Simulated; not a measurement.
# Which axis? Three views of Ru₂P

Ru₂P, orthorhombic, space group Pnma (No. 62), with a = 5.883 Å, b = 3.886 Å and c = 7.007 Å. The picture shows the structure after relaxing cell and atoms with PBE.

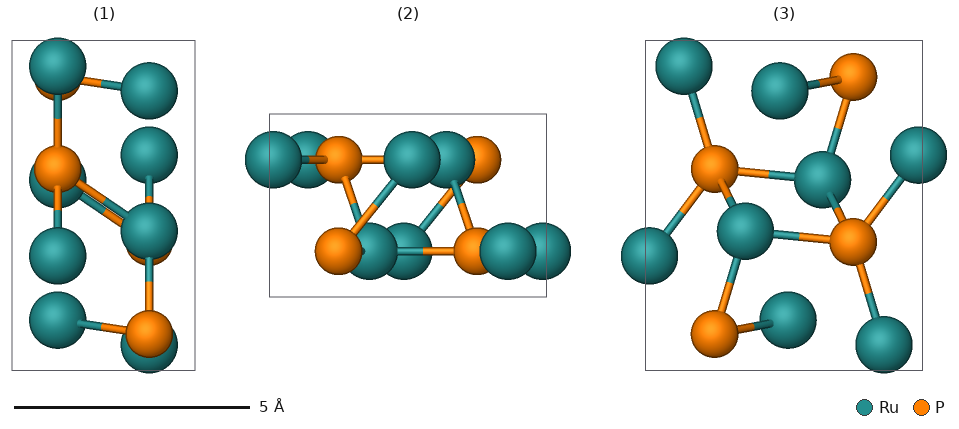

**Panel (1) looks down which axis?** Down a: its outline is spanned by b and c (3.89 by 7.01 Å), which the scale bar confirms.

**Panel (2) looks down which axis?** Down c: its outline is spanned by a and b (5.88 by 3.89 Å), which the scale bar confirms.

**Panel (3) looks down which axis?** Down b: its outline is spanned by a and c (5.88 by 7.01 Å), which the scale bar confirms.

The run says nothing on whether this crystal structure is the stable one.

The run (cell relaxation, PBE, PRu2, 12 atoms, k-mesh 7×10×6, cutoff 420 eV) took 3.2 min on 1 thread of AMD EPYC 9R45 (Zen 5), shared host.
